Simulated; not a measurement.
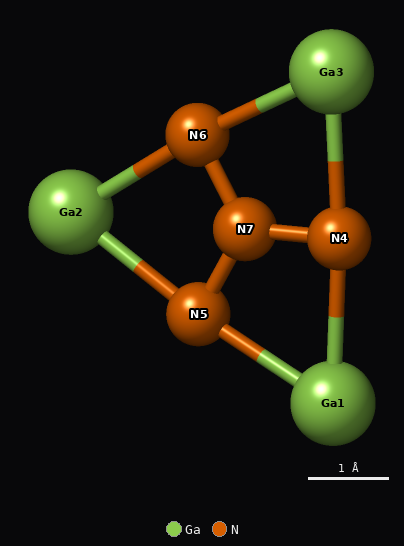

Figure 1. The structure as given in the input (ball-and-stick view, seen at a tilt; atoms are numbered from 1 in the order of the input). Sticks mark near contacts. Bond lengths as drawn: Ga–N 2.13 Å and N–N 1.33 Å.

Single-point calculation, with input and output: Ga₃N₄ (charge −1)

Ga₃N₄, charge −1, computed with RHF/STO-3G.

The geometry comes from this level: PBE-D4/def2-SVPD.

### Input
```yaml
crystal:
  periodic: [false, false, false]
  atoms:
    - {symbol: Ga, position_ang: [-2.052965, -0.045000, -1.350871]}
    - {symbol: Ga, position_ang: [-0.110665, 0.584159, 2.385009]}
    - {symbol: Ga, position_ang: [2.164406, -0.533430, -1.035559]}
    - {symbol: N, position_ang: [0.059837, -0.316121, -1.289961]}
    - {symbol: N, position_ang: [-1.170769, 0.288318, 0.560129]}
    - {symbol: N, position_ang: [1.110369, 0.023704, 0.730819]}
    - {symbol: N, position_ang: [-0.000204, -0.001631, 0.000423]}
basis:
  gaussian: {orbitals: STO-3G}
total_charge: -1
hamiltonian: {xc: hf}
scf: {omitted_lower_state_checks: [starts]}
output: {orbitals: {seedname: orbitals}}
```

Launch command:
```bash
dft run in.yaml --threads 4 --pin off --events-out ev --progress --plain --max-ram 4787MiB
```

### What the program printed
```
Functional definition: HF
  name "HF"
  cite "Fock, Z. Phys. 61, 126 (1930) doi:10.1007/BF01340294"
  parent pbe
  exchange = exact_x
  correlation = 0
these checks for a lower state are left out or cut short: starts
832 factors; integrals over basis functions are off by at most 5.7e-5 eV
mean field evaluation 1: about -161010.2888 eV, gradient 4.8e1 eV
mean field evaluation 2: about -161010.5104 eV, gradient 4.8e1 eV
mean field evaluation 4: about -161018.2240 eV, gradient 5.3e0 eV
mean field evaluation 8: about -161018.9334 eV, gradient 4.8e-1 eV
mean field evaluation 16: about -161018.9477 eV, gradient 6.6e-2 eV
mean field evaluation 32: about -161019.6715 eV, gradient 1.7e-4 eV
mean field -161019.67146210 eV, -5917.3637831789 hartree, gradient 2.7e-5 eV, S^2 0.000000; 0 other end points of the search recorded, 0 dependent functions left out
reference -161019.67146210 eV, -5917.3637831789 hartree; 61, 61 occupied and 13, 13 virtual orbitals, 832 factors
Total energy: -161019.67146210 eV, -5917.3637831789 hartree
Checks for a lower state left out: starts
```

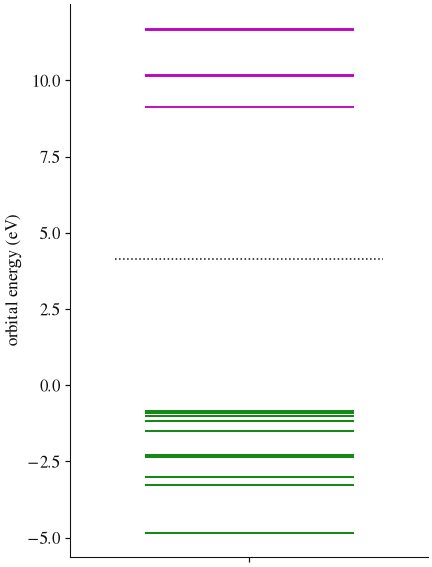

Figure 2. Orbital energies near the frontier; the dotted line parts filled from empty levels, and levels within 0.02 eV of each other stand side by side. Highest filled −0.86 eV, lowest empty 9.14 eV, 10.00 eV apart.

### Key numbers

| quantity | value |
| --- | --- |
| outcome | converged |
| total energy | −161019.6715 eV |
| SCF solution under orbital rotations | stable |
| HOMO | −0.86 eV |
| LUMO | 9.14 eV |
| hardware | 4 threads of Arm Neoverse V1, 23 GiB of memory available, shared host |
| wall time | 1.6 s (CPU time 5.5 s) |
| peak memory | 0.21 GiB |
